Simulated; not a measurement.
**Energy of ZrO₂ along a shift of atoms along one path**

System: ZrO₂ (Pnma, 12 atoms in the cell).
Method: DFT LDA, scalar-relativistic, plane waves, PAW, PAW set soft_1, no spin polarisation.

The 8 runs differ only in the geometry, by a shift of atoms along one path in a fixed cell. The shift s is measured from run 5: O10 moves along the Cartesian direction (0.00, 0.00, 1.00), and O9, O11 and O12 with it in fixed proportion. The structure derives from a Materials Project entry.

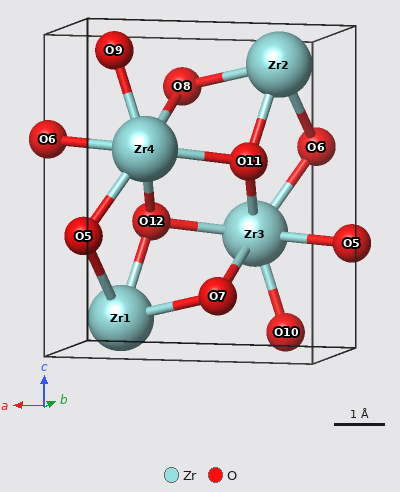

Figure 1. The structure of run 5 (ball-and-stick view of the cell of the calculation, seen at an oblique angle; atoms are numbered from 1 in the order of the input).

## Input of run 5
```yaml
crystal:
  lattice:
    - [5.6614099462, 0.0, 0.0]
    - [0.0, 3.3686032724, 0.0]
    - [0.0, 0.0, 6.5905148942]
  atoms:
    - { symbol: Zr, position: [0.7543755766, 0.25, 0.1131268323] }
    - { symbol: Zr, position: [0.2456244234, 0.75, 0.8868731677] }
    - { symbol: Zr, position: [0.2543755766, 0.25, 0.3868731677] }
    - { symbol: Zr, position: [0.7456244234, 0.75, 0.6131268323] }
    - { symbol: O, position: [0.9743363865, 0.75, 0.3377933686] }
    - { symbol: O, position: [0.0256636135, 0.25, 0.6622066314] }
    - { symbol: O, position: [0.4743363865, 0.75, 0.1622066314] }
    - { symbol: O, position: [0.5256636135, 0.25, 0.8377933686] }
    - { symbol: O, position: [0.859469911, 0.75, 0.9167943716] }
    - { symbol: O, position: [0.140530089, 0.25, 0.0832056284] }
    - { symbol: O, position: [0.359469911, 0.75, 0.5832056284] }
    - { symbol: O, position: [0.640530089, 0.25, 0.4167943716] }
basis:
  ecutwfc: 520.0
kpoints:
  mp_grid: { grid: [4, 8, 4] }
hamiltonian:
  xc: lda
  pseudopotentials: { kind: paw, paw: { folder: soft_1 } }
scf:
  occupations: { method: gaussian, width: 0.05 }
output:
  forces: true
  stress: true
  eigenvalues: true
```

Command:
```bash
dft run input.yaml --threads 4 --pin off --max-ram 8192MiB --backend cpu --events-out ev --progress --plain --runs-dir out
```

Lattice vectors (Å) and fractional positions of run 5:
```
   5.661410    0.000000    0.000000
   0.000000    3.368603    0.000000
   0.000000    0.000000    6.590515
Zr  0.754376  0.250000  0.113127
Zr  0.245624  0.750000  0.886873
Zr  0.254376  0.250000  0.386873
Zr  0.745624  0.750000  0.613127
O   0.974336  0.750000  0.337793
O   0.025664  0.250000  0.662207
O   0.474336  0.750000  0.162207
O   0.525664  0.250000  0.837793
O   0.859470  0.750000  0.916794
O   0.140530  0.250000  0.083206
O   0.359470  0.750000  0.583206
O   0.640530  0.250000  0.416794
```

Run 3 differs from it as follows:
```diff
-    - { symbol: O, position: [0.859469911, 0.75, 0.9167943716] }
-    - { symbol: O, position: [0.140530089, 0.25, 0.0832056284] }
-    - { symbol: O, position: [0.359469911, 0.75, 0.5832056284] }
-    - { symbol: O, position: [0.640530089, 0.25, 0.4167943716] }
+    - { symbol: O, position: [0.859469911, 0.75, 0.9463265368] }
+    - { symbol: O, position: [0.140530089, 0.25, 0.0536734632] }
+    - { symbol: O, position: [0.359469911, 0.75, 0.5536734632] }
+    - { symbol: O, position: [0.640530089, 0.25, 0.4463265368] }
```

## Results, with one run withheld

| run | shift s of O10 (Å) | free energy per atom, from the lowest run given (meV) | pressure (GPa) | gap on the mesh (eV) | force along the path (eV/Å) |
| --- | --- | --- | --- | --- | --- |
| 1 | −0.3244 | 120.27 | −12.91 | 2.93 | 11.312 |
| 2 | −0.2595 | 65.77 | −15.67 | 2.99 | 8.805 |
| 3 | −0.1946 | ? | ? | ? | ? |
| 4 | −0.1298 | 0.00 | −19.05 | 2.78 | 3.203 |
| 5 | 0.0000 | 1.10 | −19.11 | 2.50 | −3.661 |
| 6 | 0.0649 | 31.72 | −17.67 | 2.29 | −7.736 |
| 7 | 0.1299 | 85.76 | −15.14 | 2.09 | −12.327 |
| 8 | 0.1947 | 166.09 | −11.40 | 1.92 | −17.513 |

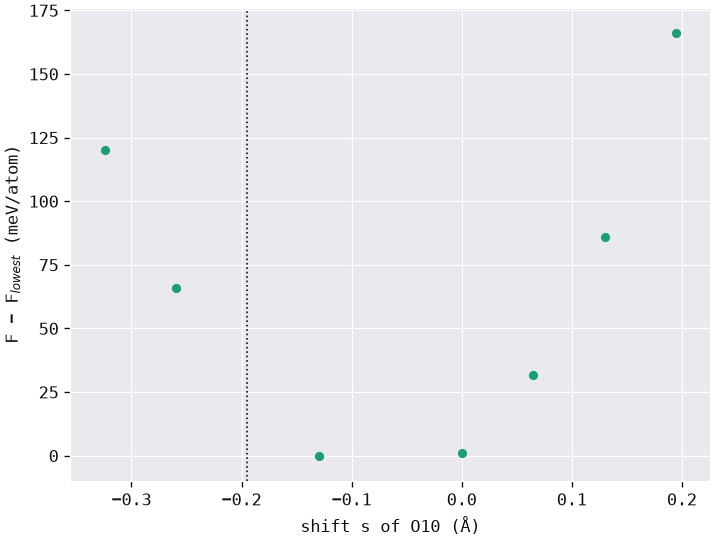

Figure 2. Free energy per atom of the runs given; the dotted line marks run 3.

What should run 3 give?

A cubic polynomial in the coordinate, fitted to the 7 runs given, misses them by at most 0.62 meV per atom. With x = s + 0.0463, it reads F = −8.4501 + 87.767 x + 2329.2 x² + 1271.4 x³ (meV per atom). At run 3 it gives 25.61 meV per atom, and the run itself gives 25.33. The slope of the fit gives a force −dF/ds of 6.230 eV/Å along the path (summed over the atoms that move), and the printed forces give 6.127 eV/Å. The fit has its minimum at s = −0.0654 Å. The gap on the mesh lies between 1.92 eV (run 8) and 2.99 eV (run 2); run 3 has 2.90 eV. These are gaps of this functional on this mesh, which can miss the band edges; they aren't the measured gap.

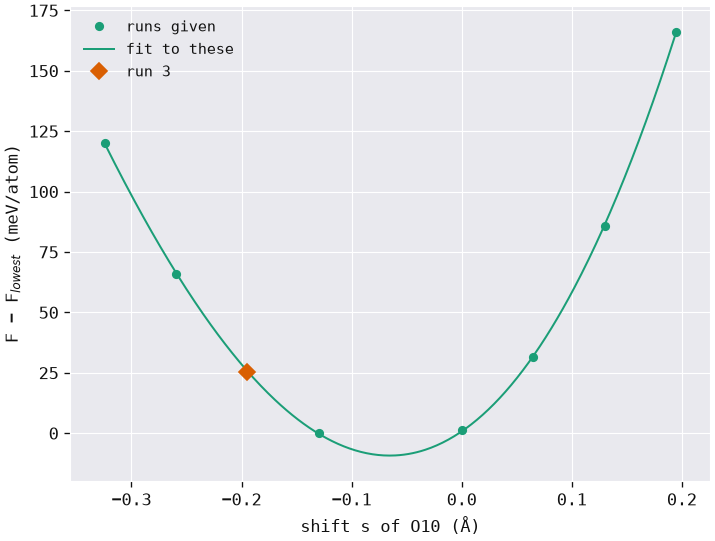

Figure 3. The fit and the withheld run.

## Output, shortened to warnings, some set-up lines, iterations and results (run 3)
```
Warning: [file] the record states the generating functional pbe (its physics header spells it `PBE`), which answers neither for hamiltonian.xc's functional nor for the lda family's — results may be inconsistent (PPs are generated against a specific XC)
Warning: [file] the record states the generating functional pbe (its physics header spells it `PBE`), which answers neither for hamiltonian.xc's functional nor for the lda family's — results may be inconsistent (PPs are generated against a specific XC)
Basis set: ecut = 520 eV, 3425 PW (Γ)
Symmetry: 8 space group operations
k-points: 45 of 128
Initial density: superposition of atomic densities (chi_scale 0.1, normalization cell, long waves kept (reshape's long-wave potential 0.00 eV rms))
[...]
SCF iter   1: F=—  HF=-20773.335255 eV  |F-HF|=—  |Δ(HF+E_count)|=         —  Δρ=5.41e-2  dr2=2.34e0  ethr=3.10e-3  ⟨swp⟩=5.5  Hψ=10199  notcnv=0
SCF iter   2: F=—  HF=-20773.239309 eV  |F-HF|=—  |Δ(HF+E_count)|=   9.59e-2  Δρ=2.89e-2  dr2=6.27e-1  ethr=2.43e-3  ⟨swp⟩=2.9  Hψ=4751  notcnv=0  defer=242
SCF iter   3: F=—  HF=-20773.243322 eV  |F-HF|=—  |Δ(HF+E_count)|=   4.01e-3  Δρ=1.47e-2  dr2=1.88e-1  ethr=6.53e-4  ⟨swp⟩=2.0  Hψ=4006  notcnv=0  defer=242
SCF iter   4: F=—  HF=-20773.219437 eV  |F-HF|=—  |Δ(HF+E_count)|=   2.39e-2  Δρ=1.95e-3  dr2=3.43e-3  ethr=1.95e-4  ⟨swp⟩=2.3  Hψ=4140  notcnv=0  defer=242
SCF iter   5: F=—  HF=-20773.220296 eV  |F-HF|=—  |Δ(HF+E_count)|=   8.59e-4  Δρ=1.34e-3  dr2=1.81e-3  ethr=3.57e-6  ⟨swp⟩=2.0  Hψ=4203  notcnv=0  defer=104
SCF iter   6: F=—  HF=-20773.219965 eV  |F-HF|=—  |Δ(HF+E_count)|=   3.31e-4  Δρ=2.30e-4  dr2=3.70e-5  ethr=1.89e-6  ⟨swp⟩=2.0  Hψ=3894  notcnv=0  defer=104
SCF iter   7: F=—  HF=-20773.219967 eV  |F-HF|=—  |Δ(HF+E_count)|=   1.89e-6  Δρ=3.27e-5  dr2=1.14e-6  ethr=3.85e-8  ⟨swp⟩=2.0  Hψ=3588  notcnv=0  defer=104
SCF iter   8: F=-20773.219967 eV  HF=-20773.219967 eV  |F-HF|=1.01e-9  |Δ(HF+E_count)|=   5.88e-8  Δρ=4.13e-6  dr2=1.31e-8  ethr=1.04e-10  ⟨swp⟩=10.4  Hψ=13528  notcnv=0
SCF 1 converged in 8 iterations: F = -20773.219967 eV  dr2 = 1.31e-8
SCF converged after 8 iterations
Free energy (F): -20773.219967 eV
Harris-Foulkes:  -20773.219967 eV  (|F-HF|=1.01e-9)
Internal energy: -20773.219967 eV  (E = F + TS)
E sigma→0 (E₀):  -20773.219967 eV
Fermi energy:    14.012673 eV
--- Per-component energies (eV) ---
  E_band       = -195.931870
  E_kinetic    = 2600.166705
  E_local      = -3956.678377  (includes V_loc(G=0)·N_el)
  E_nonlocal   = 737.619805
  E_hartree    = 1310.672126
  E_xc         = -1182.354876
  E_vxc        = -1460.363399  (∫ρ·V_xc dr)
  E_paw        = -12644.181185  (= ΣΔE_a)
  E_vpaw       = -738.022778  (= ΣTr[D̂ρ^β])
  E_aug_tail   = 0.001643  (compensation charges beyond the density's cutoff)
  E_ewald      = -7640.722781
  E_core_change = 2.256972  (= ΣΔE_core)
  E_smearing   = -0.000000  (= −TS)
  E_closure    = -0.000000  (closes the sum)
  Σ components = -20773.219967   (vs F -20773.219967, Δ=0.00e0)
--- Forces (eV/Å), atoms counted from 1 ---
  atom   1  Zr    -0.03620902     0.00000000     0.21195804
  atom   2  Zr     0.03620902     0.00000000    -0.21195804
  atom   3  Zr    -0.03620902     0.00000000    -0.21195804
  atom   4  Zr     0.03620902     0.00000000     0.21195804
  atom   5  O     -0.16473975     0.00000000     0.21290574
  atom   6  O      0.16473975     0.00000000    -0.21290574
  atom   7  O     -0.16473975     0.00000000    -0.21290574
  atom   8  O      0.16473975     0.00000000     0.21290574
  atom   9  O     -0.16574455     0.00000000    -1.53162797
  atom  10  O      0.16574455     0.00000000     1.53162797
  atom  11  O     -0.16574455    -0.00000000     1.53162797
  atom  12  O      0.16574455     0.00000000    -1.53162797
  max |Σ_I F_I| component: 5.55e-17 eV/Å
--- Stress (GPa, compression-positive) ---
      -16.442461       0.000000       0.000000
        0.000000     -17.551101       0.000000
        0.000000       0.000000     -19.217515
  P = ⅓ Tr σ = -17.7370 GPa (-177.370 kbar)
```

Warnings of the run: the PAW datasets were made with another functional.

Run times: 8 timed runs behind this (LDA single point; inputs of 12 atoms) needed 7.9 to 8.4 s of wall time each (median 8.2 s), on 4 threads of Arm Neoverse V2. The hosts were shared with other jobs. The program was a development build.
